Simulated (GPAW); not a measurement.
# BaO (Fm-3m): refractive index against wavelength

The refractive index of BaO (Fm-3m) below the direct gap (1.78 eV on the mesh) is read from one computed spectrum, n = √(Re ε).

Symmetry: Fm-3m, No. 225, cubic system. The conventional cell has a = 5.500 Å, b = 5.500 Å, c = 5.500 Å, α = 90.00°, β = 90.00°, γ = 90.00°. Ba on site a is surrounded by 6 O at 2.75 Å. O on site b has 6 Ba at 2.75 Å as nearest neighbours.

Method: GPAW 26.7.0, LDA, RPA, k-mesh 16×16×16, local fields up to 80 eV, Lorentzian half width 0.1 eV.

Launch of the response step: `OMP_NUM_THREADS=1 python df.py`. The run took 1.9 min, its band step included, on 1 thread of Arm Neoverse V2, with other jobs on the host.

| wavelength (nm) | photon energy E (eV) | n |
| --- | --- | --- |
| 3000 | 0.413 | 2.0498 |
| 2000 | 0.620 | 2.0550 |
| 1550 | 0.800 | 2.0616 |
| 1310 | 0.946 | 2.0685 |
| 1064 | 1.165 | ? |

In the single-oscillator model n² − 1 = E₀E_d/(E₀² − E²), so 1/(n² − 1) = E₀/E_d − E²/(E₀E_d) is linear in E².

Working, on the rows shown:

| x = E² (eV²) | y = 1/(n² − 1) |
| --- | --- |
| 0.170801 | 0.312336 |
| 0.384302 | 0.310268 |
| 0.639837 | 0.307674 |
| 0.895757 | 0.305 |

Means: x̄ = 0.52267, ȳ = 0.30882. Σ(x − x̄)(y − ȳ) = -0.002997, Σ(x − x̄)² = 0.2959. Slope = -0.002997 / 0.2959 = -0.01013; intercept = ȳ − slope · x̄ = 0.31411. Turned back into n, the line misses the rows shown by at most 0.00012.

Question: Predict the last column of the withheld row from the fit.

Answer: At x = 1.3578 the line gives y = 0.30036, that is 2.0807. The run gave 2.0819, so the extrapolation is off by 0.0012, 4 % of the range in the table.

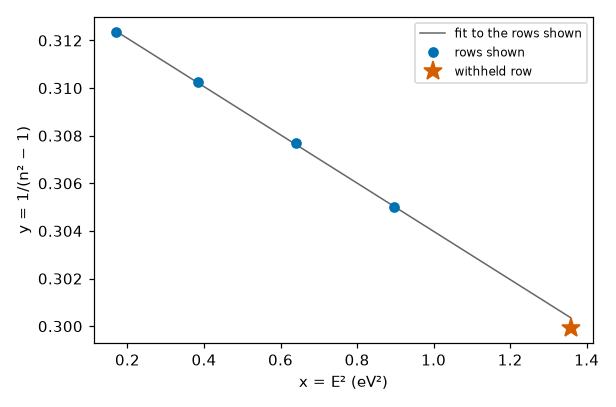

Refitted with all rows, the slope is -0.01048 and the intercept 0.31427. These give E₀ = √(intercept/−slope) = 5.48 eV and E_d = E₀/intercept = 17.4 eV; E₀ is 3.1 times the direct gap. The electronic limit at long wavelengths, without lattice vibrations, is n = √(1 + 1/intercept) = 2.045. The cell comes from an older database entry, whose edges can be off by a per cent or so. Excitons are left out; LDA gaps are as a rule too small. The values come from a sum over the points of one k-mesh and carry its error, which grows as the direct gap shrinks. This version of GPAW has incomplete matrix elements in the optical limit, which can lower ε − 1 by up to a tenth where first-row anions or d states rule. Spin-orbit coupling is left out.
